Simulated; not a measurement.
**WSiH3+ (singlet): PBE0, B3LYP over a scan of the distance W1–Si2, def2-SVP**

How well do these functionals follow the top wave-function level for WSiH3+ (singlet) over a scan of the distance W1–Si2?

Program: an electronic-structure code, Gaussian basis. Level of theory: def2-SVP, all electrons in the functionals. These are calculated values, not measurements.

The runs, in order: PBE0, B3LYP, at 1.900 Å; 2.075 Å; 2.320 Å; 2.595 Å; 2.863 Å; 3.275 Å; 3.727 Å; 4.360 Å; 5.224 Å; 6.331 Å; 7.692 Å.

19 further runs of the same task are left out: 1 for a known fault of the program, 14 that didn't finish, 4 set aside as unsound or not needed.

## (1) The system

The geometry derives from a PBE0/def2-TZVP stationary point (not a proven minimum). One bond is set to the value named and the two fragments are kept rigid. No spin-orbit coupling is included. Elements past krypton take def2 core potentials.

5 atoms, charge 1, spin multiplicity 1.

Atoms are counted from 1 here; the program's logs count them from 0.

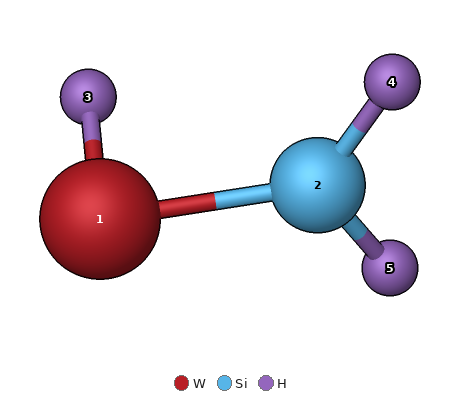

The structure; tungsten red, silicon blue, hydrogen purple; atoms are numbered from 1 in the order of the file.

No dispersion term is added. B3LYP takes the VWN-RPA correlation.

The geometry shown and the zero of energy belong to the point 2.320 Å. The yardstick, UCCSD(T), and other wave-function levels (R restricted, U unrestricted, valence and pair active spaces) come from earlier runs.

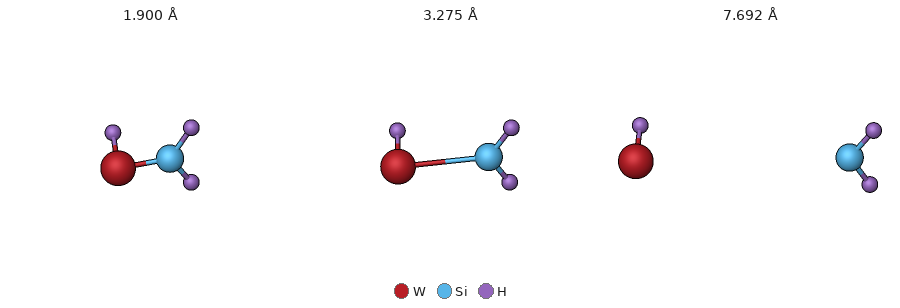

Three points of the scan; sticks are drawn by distance.

## (2) PBE0, 1.900 Å

in.yaml reads:

```yaml
crystal:
  periodic: [false, false, false]
  atoms:
    - {symbol: W, position_ang: [0.006630, -0.005751, 0.274054]}
    - {symbol: Si, position_ang: [0.008343, 0.000150, -1.625936]}
    - {symbol: H, position_ang: [-1.237709, 1.101508, 0.148967]}
    - {symbol: H, position_ang: [0.526964, 1.048479, -2.533718]}
    - {symbol: H, position_ang: [-0.731027, -1.105186, -2.294974]}
basis:
  gaussian: {orbitals: def2-SVP}
total_charge: 1
magnetization: {spin_polarized: true, initial_magnetization: 0}
hamiltonian: {xc: {name: PBE0}}
output: {forces: true, orbitals: {seedname: orbitals}}
```

Command:

```bash
$ dft run in.yaml --threads 1 --pin off --events-out ev --progress --plain --max-ram 2393MiB
```

What it wrote (excerpt; [...] marks lines left out):

```text
Functional definition: PBE0
  name "PBE0"
  cite "Adamo & Barone, J. Chem. Phys. 110, 6158 (1999) doi:10.1063/1.478522"
  cite "Perdew, Burke & Ernzerhof, Phys. Rev. Lett. 77, 3865 (1996) doi:10.1103/PhysRevLett.77.3865"
  parent pbe
[...]
641 factors; integrals over basis functions are off by at most 1.2e-3 eV
[...]
mean field -9730.84771377 eV, -357.6020576757 hartree, gradient 7.5e-7 eV, S^2 1.058268; 9 other end points of the search recorded, 0 dependent functions left out
[...]
reference -9730.84774177 eV, -357.6020587046 hartree; 15, 15 occupied and 50, 50 virtual orbitals, 641 factors
Total energy: -9730.84774177 eV, -357.6020587046 hartree
Atom 0 at     0.006630    -0.005751     0.274054 Å, force     0.300067    -0.309977    16.509397 eV/Å
Atom 1 at     0.008343     0.000150    -1.625936 Å, force    -0.146796     0.389935   -15.546986 eV/Å
Atom 2 at    -1.237709     1.101508     0.148967 Å, force    -0.127272     0.038087    -0.269637 eV/Å
Atom 3 at     0.526964     1.048479    -2.533718 Å, force     0.132279     0.104396    -0.389410 eV/Å
Atom 4 at    -0.731027    -1.105186    -2.294974 Å, force    -0.158279    -0.222441    -0.303364 eV/Å
Dipole moment:     0.202845    -0.185795     0.040942 e Å
```

Wall time 11 s (1 thread of AMD EPYC 9R45, shared host).

From the report: ⟨S²⟩ of the determinant 1.058 (pure singlet: 0.00). The determinant is far from a pure spin state, so its energy mixes those of several spin states (harmless only where they are near-degenerate, as at dissociation).

## (3) PBE0, 2.075 Å

in.yaml reads:

```yaml
crystal:
  periodic: [false, false, false]
  atoms:
    - {symbol: W, position_ang: [0.006608, -0.005827, 0.298561]}
    - {symbol: Si, position_ang: [0.008478, 0.000618, -1.776428]}
    - {symbol: H, position_ang: [-1.237731, 1.101432, 0.173474]}
    - {symbol: H, position_ang: [0.527099, 1.048947, -2.684210]}
    - {symbol: H, position_ang: [-0.730892, -1.104718, -2.445466]}
basis:
  gaussian: {orbitals: def2-SVP}
total_charge: 1
magnetization: {spin_polarized: true, initial_magnetization: 0}
hamiltonian: {xc: {name: PBE0}}
output: {forces: true, orbitals: {seedname: orbitals}}
```

Launched as before.

What it wrote:

```text
Functional definition: PBE0
  name "PBE0"
  cite "Adamo & Barone, J. Chem. Phys. 110, 6158 (1999) doi:10.1063/1.478522"
  cite "Perdew, Burke & Ernzerhof, Phys. Rev. Lett. 77, 3865 (1996) doi:10.1103/PhysRevLett.77.3865"
  parent pbe
  parameter a = 0.25
  parameter kappa = 0.804
  parameter beta = 0.06672455060314922
  exchange = (1 - a)*pbe_x(kappa = kappa, mu = beta*pi^2/3) + a*exact_x
  correlation = pbe_c(beta = beta)
642 factors; integrals over basis functions are off by at most 8.6e-4 eV
mean field evaluation 1: about -9727.9839 eV, gradient 2.6e1 eV
mean field evaluation 2: about -9726.5887 eV, gradient 3.2e1 eV
mean field evaluation 4: about -9731.7212 eV, gradient 3.9e0 eV
mean field evaluation 8: about -9731.8466 eV, gradient 2.6e-1 eV
mean field evaluation 16: about -9731.8970 eV, gradient 2.0e-1 eV
mean field evaluation 32: about -9732.0711 eV, gradient 7.6e-1 eV
mean field evaluation 64: about -9732.7702 eV, gradient 6.7e-1 eV
mean field -9732.77805316 eV, -357.6729963399 hartree, gradient 7.3e-6 eV, S^2 1.211792; 9 other end points of the search recorded, 0 dependent functions left out
the calculation of the forces begins
reference -9732.77808245 eV, -357.6729974161 hartree; 15, 15 occupied and 50, 50 virtual orbitals, 642 factors
Total energy: -9732.77808245 eV, -357.6729974161 hartree
Atom 0 at     0.006608    -0.005827     0.298561 Å, force     0.294575    -0.125649     6.977226 eV/Å
Atom 1 at     0.008478     0.000618    -1.776428 Å, force    -0.235167     0.095054    -6.301211 eV/Å
Atom 2 at    -1.237731     1.101432     0.173474 Å, force    -0.115649     0.030366    -0.207350 eV/Å
Atom 3 at     0.527099     1.048947    -2.684210 Å, force     0.128799     0.098407    -0.218217 eV/Å
Atom 4 at    -0.730892    -1.104718    -2.445466 Å, force    -0.072558    -0.098178    -0.250448 eV/Å
Dipole moment:     0.213581    -0.187499    -0.007001 e Å
```

It took 9.5 s on 1 thread of AMD EPYC 9R45, shared host.

From the report: ⟨S²⟩ of the determinant 1.212 (pure singlet: 0.00). The determinant is far from a pure spin state, so its energy mixes those of several spin states (harmless only where they are near-degenerate, as at dissociation).

## (4) PBE0, 2.320 Å

in.yaml reads:

```yaml
crystal:
  periodic: [false, false, false]
  atoms:
    - {symbol: W, position_ang: [0.006577, -0.005934, 0.332874]}
    - {symbol: Si, position_ang: [0.008668, 0.001272, -1.987140]}
    - {symbol: H, position_ang: [-1.237762, 1.101325, 0.207787]}
    - {symbol: H, position_ang: [0.527289, 1.049601, -2.894922]}
    - {symbol: H, position_ang: [-0.730702, -1.104064, -2.656178]}
basis:
  gaussian: {orbitals: def2-SVP}
total_charge: 1
magnetization: {spin_polarized: true, initial_magnetization: 0}
hamiltonian: {xc: {name: PBE0}}
output: {forces: true, orbitals: {seedname: orbitals}}
```

Launched as before.

What it wrote:

```text
Functional definition: PBE0
  name "PBE0"
  cite "Adamo & Barone, J. Chem. Phys. 110, 6158 (1999) doi:10.1063/1.478522"
  cite "Perdew, Burke & Ernzerhof, Phys. Rev. Lett. 77, 3865 (1996) doi:10.1103/PhysRevLett.77.3865"
  parent pbe
  parameter a = 0.25
  parameter kappa = 0.804
  parameter beta = 0.06672455060314922
  exchange = (1 - a)*pbe_x(kappa = kappa, mu = beta*pi^2/3) + a*exact_x
  correlation = pbe_c(beta = beta)
642 factors; integrals over basis functions are off by at most 9.2e-4 eV
mean field evaluation 1: about -9729.3880 eV, gradient 2.3e1 eV
mean field evaluation 2: about -9729.5305 eV, gradient 2.4e1 eV
mean field evaluation 4: about -9732.2682 eV, gradient 3.9e0 eV
mean field evaluation 8: about -9732.4043 eV, gradient 3.0e-1 eV
mean field evaluation 16: about -9732.5261 eV, gradient 6.6e-1 eV
mean field evaluation 32: about -9732.7738 eV, gradient 9.2e-1 eV
mean field evaluation 64: about -9733.4444 eV, gradient 1.4e0 eV
mean field evaluation 96: about -9733.4729 eV, gradient 7.5e-1 eV
mean field evaluation 128: about -9733.3125 eV, gradient 1.6e0 eV
mean field -9733.54450976 eV, -357.7011631003 hartree, gradient 9.2e-6 eV, S^2 1.503030; 14 other end points of the search recorded, 0 dependent functions left out
the calculation of the forces begins
reference -9733.54454039 eV, -357.7011642257 hartree; 15, 15 occupied and 50, 50 virtual orbitals, 642 factors
Total energy: -9733.54454039 eV, -357.7011642257 hartree
Atom 0 at     0.006577    -0.005934     0.332874 Å, force     0.238556    -0.010786     0.564420 eV/Å
Atom 1 at     0.008668     0.001272    -1.987140 Å, force    -0.229780    -0.093895    -0.109297 eV/Å
Atom 2 at    -1.237762     1.101325     0.207787 Å, force    -0.099997     0.025099    -0.127584 eV/Å
Atom 3 at     0.527289     1.049601    -2.894922 Å, force     0.107294     0.086348    -0.121382 eV/Å
Atom 4 at    -0.730702    -1.104064    -2.656178 Å, force    -0.016073    -0.006767    -0.206158 eV/Å
Dipole moment:     0.232069    -0.195435    -0.154499 e Å
```

Run time: 14 s. Hardware: 1 thread of AMD EPYC 9R45, shared host.

From the report: ⟨S²⟩ of the determinant 1.503 (pure singlet: 0.00). The determinant is far from a pure spin state, so its energy mixes those of several spin states (harmless only where they are near-degenerate, as at dissociation).

## (5) PBE0, 2.595 Å

in.yaml reads:

```yaml
crystal:
  periodic: [false, false, false]
  atoms:
    - {symbol: W, position_ang: [0.006543, -0.006054, 0.371381]}
    - {symbol: Si, position_ang: [0.008881, 0.002007, -2.223605]}
    - {symbol: H, position_ang: [-1.237796, 1.101205, 0.246294]}
    - {symbol: H, position_ang: [0.527502, 1.050336, -3.131387]}
    - {symbol: H, position_ang: [-0.730489, -1.103329, -2.892643]}
basis:
  gaussian: {orbitals: def2-SVP}
total_charge: 1
magnetization: {spin_polarized: true, initial_magnetization: 0}
hamiltonian: {xc: {name: PBE0}}
output: {forces: true, orbitals: {seedname: orbitals}}
```

Launched as before.

What it wrote:

```text
Functional definition: PBE0
  name "PBE0"
  cite "Adamo & Barone, J. Chem. Phys. 110, 6158 (1999) doi:10.1063/1.478522"
  cite "Perdew, Burke & Ernzerhof, Phys. Rev. Lett. 77, 3865 (1996) doi:10.1103/PhysRevLett.77.3865"
  parent pbe
  parameter a = 0.25
  parameter kappa = 0.804
  parameter beta = 0.06672455060314922
  exchange = (1 - a)*pbe_x(kappa = kappa, mu = beta*pi^2/3) + a*exact_x
  correlation = pbe_c(beta = beta)
642 factors; integrals over basis functions are off by at most 9.5e-4 eV
mean field evaluation 1: about -9729.1984 eV, gradient 2.1e1 eV
mean field evaluation 2: about -9727.1222 eV, gradient 2.8e1 eV
mean field evaluation 4: about -9731.8888 eV, gradient 1.2e0 eV
mean field evaluation 8: about -9732.0111 eV, gradient 5.3e-1 eV
mean field evaluation 16: about -9732.0513 eV, gradient 9.2e-2 eV
mean field evaluation 32: about -9732.2577 eV, gradient 2.5e-3 eV
mean field evaluation 64: about -9733.2471 eV, gradient 5.2e-1 eV
mean field evaluation 96: about -9733.1745 eV, gradient 5.5e-1 eV
mean field -9733.24963493 eV, -357.6903266499 hartree, gradient 6.7e-7 eV, S^2 1.733492; 10 other end points of the search recorded, 0 dependent functions left out
the calculation of the forces begins
reference -9733.24966631 eV, -357.6903278032 hartree; 15, 15 occupied and 50, 50 virtual orbitals, 642 factors
Total energy: -9733.24966631 eV, -357.6903278032 hartree
Atom 0 at     0.006543    -0.006054     0.371381 Å, force     0.155201     0.052610    -2.035233 eV/Å
Atom 1 at     0.008881     0.002007    -2.223605 Å, force    -0.162997    -0.196880     2.391216 eV/Å
Atom 2 at    -1.237796     1.101205     0.246294 Å, force    -0.078272     0.021634    -0.029581 eV/Å
Atom 3 at     0.527502     1.050336    -3.131387 Å, force     0.079255     0.084289    -0.119281 eV/Å
Atom 4 at    -0.730489    -1.103329    -2.892643 Å, force     0.006813     0.038348    -0.207120 eV/Å
Dipole moment:     0.246689    -0.206226    -0.367330 e Å
```

Wall time 14 s (1 thread of AMD EPYC 9R45, shared host).

From the report: ⟨S²⟩ of the determinant 1.733 (pure singlet: 0.00). The determinant is far from a pure spin state, so its energy mixes those of several spin states (harmless only where they are near-degenerate, as at dissociation).

From 2.320 Å: +6.8 kcal/mol.

## (6) PBE0, 2.863 Å

in.yaml reads:

```yaml
crystal:
  periodic: [false, false, false]
  atoms:
    - {symbol: W, position_ang: [0.006509, -0.006170, 0.408911]}
    - {symbol: Si, position_ang: [0.009089, 0.002722, -2.454074]}
    - {symbol: H, position_ang: [-1.237830, 1.101089, 0.283824]}
    - {symbol: H, position_ang: [0.527710, 1.051051, -3.361856]}
    - {symbol: H, position_ang: [-0.730281, -1.102614, -3.123112]}
basis:
  gaussian: {orbitals: def2-SVP}
total_charge: 1
magnetization: {spin_polarized: true, initial_magnetization: 0}
hamiltonian: {xc: {name: PBE0}}
output: {forces: true, orbitals: {seedname: orbitals}}
```

Launched as before.

What it wrote:

```text
Functional definition: PBE0
  name "PBE0"
  cite "Adamo & Barone, J. Chem. Phys. 110, 6158 (1999) doi:10.1063/1.478522"
  cite "Perdew, Burke & Ernzerhof, Phys. Rev. Lett. 77, 3865 (1996) doi:10.1103/PhysRevLett.77.3865"
  parent pbe
  parameter a = 0.25
  parameter kappa = 0.804
  parameter beta = 0.06672455060314922
  exchange = (1 - a)*pbe_x(kappa = kappa, mu = beta*pi^2/3) + a*exact_x
  correlation = pbe_c(beta = beta)
643 factors; integrals over basis functions are off by at most 9.1e-4 eV
mean field evaluation 1: about -9727.3223 eV, gradient 2.3e1 eV
mean field evaluation 2: about -9708.6613 eV, gradient 4.9e1 eV
mean field evaluation 4: about -9730.5070 eV, gradient 4.4e0 eV
mean field evaluation 8: about -9731.1529 eV, gradient 1.1e0 eV
mean field evaluation 16: about -9731.3195 eV, gradient 1.6e-1 eV
mean field evaluation 32: about -9731.5010 eV, gradient 2.3e-3 eV
mean field evaluation 64: about -9732.4391 eV, gradient 1.6e0 eV
mean field evaluation 96: about -9732.4931 eV, gradient 2.9e-1 eV
mean field -9732.61220019 eV, -357.6669013555 hartree, gradient 8.4e-6 eV, S^2 1.862410; 10 other end points of the search recorded, 0 dependent functions left out
the calculation of the forces begins
reference -9732.61223216 eV, -357.6669025304 hartree; 15, 15 occupied and 50, 50 virtual orbitals, 643 factors
Total energy: -9732.61223216 eV, -357.6669025304 hartree
Atom 0 at     0.006509    -0.006170     0.408911 Å, force     0.087833     0.072962    -2.530407 eV/Å
Atom 1 at     0.009089     0.002722    -2.454074 Å, force    -0.084148    -0.226564     2.941762 eV/Å
Atom 2 at    -1.237830     1.101089     0.283824 Å, force    -0.057615     0.019272     0.041598 eV/Å
Atom 3 at     0.527710     1.051051    -3.361856 Å, force     0.047560     0.081314    -0.193386 eV/Å
Atom 4 at    -0.730281    -1.102614    -3.123112 Å, force     0.006370     0.053015    -0.259568 eV/Å
Dipole moment:     0.254081    -0.215550    -0.571134 e Å
```

Wall time 11 s (1 thread of AMD EPYC 9R45, shared host).

From the report: ⟨S²⟩ of the determinant 1.862 (pure singlet: 0.00). The determinant is far from a pure spin state, so its energy mixes those of several spin states (harmless only where they are near-degenerate, as at dissociation).

From 2.320 Å: +21.5 kcal/mol.

## (7) PBE0, 3.275 Å

in.yaml reads:

```yaml
crystal:
  periodic: [false, false, false]
  atoms:
    - {symbol: W, position_ang: [0.006457, -0.006349, 0.466607]}
    - {symbol: Si, position_ang: [0.009408, 0.003823, -2.808376]}
    - {symbol: H, position_ang: [-1.237882, 1.100910, 0.341520]}
    - {symbol: H, position_ang: [0.528029, 1.052152, -3.716158]}
    - {symbol: H, position_ang: [-0.729962, -1.101513, -3.477414]}
basis:
  gaussian: {orbitals: def2-SVP}
total_charge: 1
magnetization: {spin_polarized: true, initial_magnetization: 0}
hamiltonian: {xc: {name: PBE0}}
output: {forces: true, orbitals: {seedname: orbitals}}
```

Same command.

What it wrote:

```text
Functional definition: PBE0
  name "PBE0"
  cite "Adamo & Barone, J. Chem. Phys. 110, 6158 (1999) doi:10.1063/1.478522"
  cite "Perdew, Burke & Ernzerhof, Phys. Rev. Lett. 77, 3865 (1996) doi:10.1103/PhysRevLett.77.3865"
  parent pbe
  parameter a = 0.25
  parameter kappa = 0.804
  parameter beta = 0.06672455060314922
  exchange = (1 - a)*pbe_x(kappa = kappa, mu = beta*pi^2/3) + a*exact_x
  correlation = pbe_c(beta = beta)
643 factors; integrals over basis functions are off by at most 9.5e-4 eV
mean field evaluation 1: about -9725.2909 eV, gradient 2.4e1 eV
mean field evaluation 2: about -9673.5050 eV, gradient 6.7e1 eV
mean field evaluation 4: about -9729.0388 eV, gradient 3.8e0 eV
mean field evaluation 8: about -9729.2646 eV, gradient 7.5e-1 eV
mean field evaluation 16: about -9730.2590 eV, gradient 8.8e-1 eV
mean field evaluation 32: about -9731.6658 eV, gradient 9.1e-2 eV
mean field evaluation 64: about -9731.6324 eV, gradient 8.0e-1 eV
mean field evaluation 96: about -9731.5934 eV, gradient 4.2e-5 eV
mean field evaluation 128: about -9731.6770 eV, gradient 3.9e-1 eV
mean field -9731.69528361 eV, -357.6332052928 hartree, gradient 2.4e-6 eV, S^2 1.951287; 20 other end points of the search recorded, 0 dependent functions left out
the calculation of the forces begins
reference -9731.69531633 eV, -357.6332064953 hartree; 15, 15 occupied and 50, 50 virtual orbitals, 643 factors
Total energy: -9731.69531633 eV, -357.6332064953 hartree
Atom 0 at     0.006457    -0.006349     0.466607 Å, force     0.025451     0.068542    -1.941994 eV/Å
Atom 1 at     0.009408     0.003823    -2.808376 Å, force     0.000362    -0.191219     2.636975 eV/Å
Atom 2 at    -1.237882     1.100910     0.341520 Å, force    -0.023821     0.007405     0.078892 eV/Å
Atom 3 at     0.528029     1.052152    -3.716158 Å, force     0.004300     0.063385    -0.374316 eV/Å
Atom 4 at    -0.729962    -1.101513    -3.477414 Å, force    -0.006292     0.051888    -0.399557 eV/Å
Dipole moment:     0.254461    -0.223897    -0.774031 e Å
```

Run time: 13 s. Hardware: 1 thread of AMD EPYC 9R45, shared host.

From the report: ⟨S²⟩ of the determinant 1.951 (pure singlet: 0.00). The determinant is far from a pure spin state, so its energy mixes those of several spin states (harmless only where they are near-degenerate, as at dissociation).

From 2.320 Å: +42.6 kcal/mol.

The fields below are evaluated on a grid from the run's orbitals.

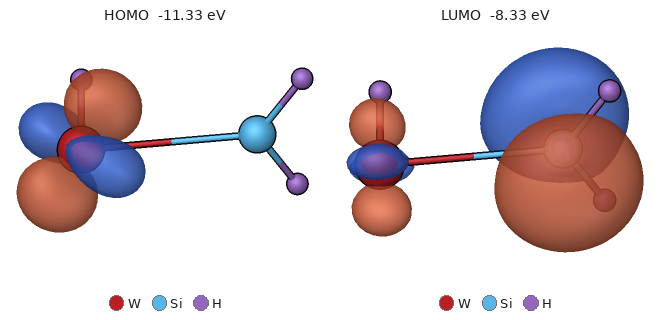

PBE0/def2-SVP orbitals (alpha spin) near the gap, drawn at the value that encloses 70 % of each; the two colours are the two signs.

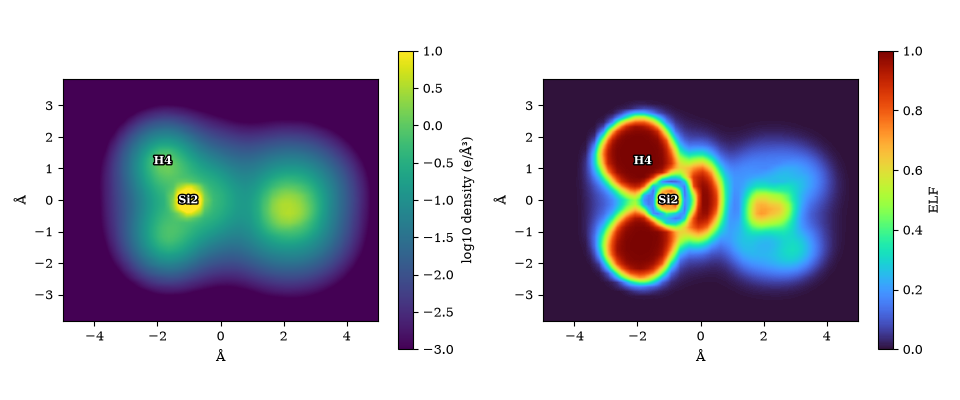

Density (left) and ELF (right) in a plane through or near 2 of the atoms.

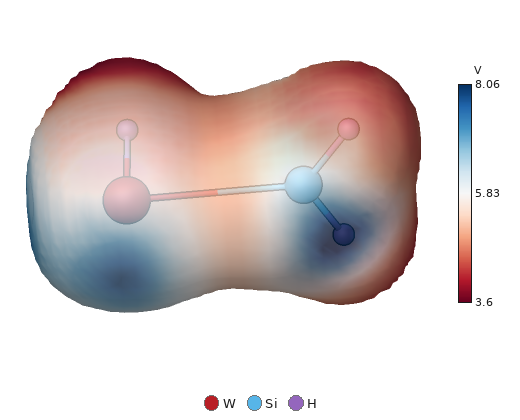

Electrostatic potential on the surface of density 0.002 e/bohr³; red is low, blue high. It runs from 3.60 to 8.06 V.

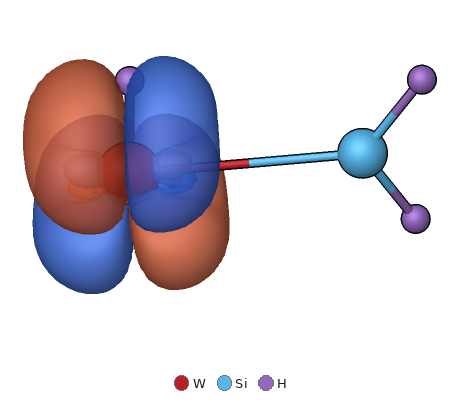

Spin density at ±0.03 e/Å³ (alpha excess blue, beta excess red).

## (8) PBE0, 3.727 Å

in.yaml reads:

```yaml
crystal:
  periodic: [false, false, false]
  atoms:
    - {symbol: W, position_ang: [0.006400, -0.006546, 0.529905]}
    - {symbol: Si, position_ang: [0.009759, 0.005030, -3.197076]}
    - {symbol: H, position_ang: [-1.237939, 1.100713, 0.404818]}
    - {symbol: H, position_ang: [0.528380, 1.053359, -4.104858]}
    - {symbol: H, position_ang: [-0.729611, -1.100306, -3.866114]}
basis:
  gaussian: {orbitals: def2-SVP}
total_charge: 1
magnetization: {spin_polarized: true, initial_magnetization: 0}
hamiltonian: {xc: {name: PBE0}}
output: {forces: true, orbitals: {seedname: orbitals}}
```

Same command.

What it wrote:

```text
Functional definition: PBE0
  name "PBE0"
  cite "Adamo & Barone, J. Chem. Phys. 110, 6158 (1999) doi:10.1063/1.478522"
  cite "Perdew, Burke & Ernzerhof, Phys. Rev. Lett. 77, 3865 (1996) doi:10.1103/PhysRevLett.77.3865"
  parent pbe
  parameter a = 0.25
  parameter kappa = 0.804
  parameter beta = 0.06672455060314922
  exchange = (1 - a)*pbe_x(kappa = kappa, mu = beta*pi^2/3) + a*exact_x
  correlation = pbe_c(beta = beta)
644 factors; integrals over basis functions are off by at most 7.6e-4 eV
mean field evaluation 1: about -9723.7374 eV, gradient 2.5e1 eV
mean field evaluation 2: about -9661.1083 eV, gradient 7.1e1 eV
mean field evaluation 4: about -9728.1696 eV, gradient 4.1e0 eV
mean field evaluation 8: about -9728.3880 eV, gradient 5.7e-1 eV
mean field evaluation 16: about -9729.3106 eV, gradient 3.3e0 eV
mean field evaluation 32: about -9730.9876 eV, gradient 1.5e-1 eV
mean field evaluation 64: about -9730.9117 eV, gradient 7.1e-1 eV
mean field evaluation 96: about -9731.0213 eV, gradient 2.9e-5 eV
mean field evaluation 128: about -9730.9450 eV, gradient 6.0e-1 eV
mean field -9731.02132805 eV, -357.6084378826 hartree, gradient 1.7e-6 eV, S^2 1.981141; 18 other end points of the search recorded, 0 dependent functions left out
the calculation of the forces begins
reference -9731.02136178 eV, -357.6084391221 hartree; 15, 15 occupied and 50, 50 virtual orbitals, 644 factors
Total energy: -9731.02136178 eV, -357.6084391221 hartree
Atom 0 at     0.006400    -0.006546     0.529905 Å, force    -0.021302     0.074075    -1.252648 eV/Å
Atom 1 at     0.009759     0.005030    -3.197076 Å, force     0.049746    -0.137222     2.262843 eV/Å
Atom 2 at    -1.237939     1.100713     0.404818 Å, force     0.019106    -0.023924     0.074723 eV/Å
Atom 3 at     0.528380     1.053359    -4.104858 Å, force    -0.022559     0.047641    -0.545719 eV/Å
Atom 4 at    -0.729611    -1.100306    -3.866114 Å, force    -0.024991     0.039430    -0.539199 eV/Å
Dipole moment:     0.244385    -0.223560    -0.764158 e Å
```

It took 14 s on 1 thread of AMD EPYC 9R45, shared host.

From the report: ⟨S²⟩ of the determinant 1.981 (pure singlet: 0.00). The determinant is far from a pure spin state, so its energy mixes those of several spin states (harmless only where they are near-degenerate, as at dissociation).

From 2.320 Å: +58.2 kcal/mol.

[end of part 1 of 3]
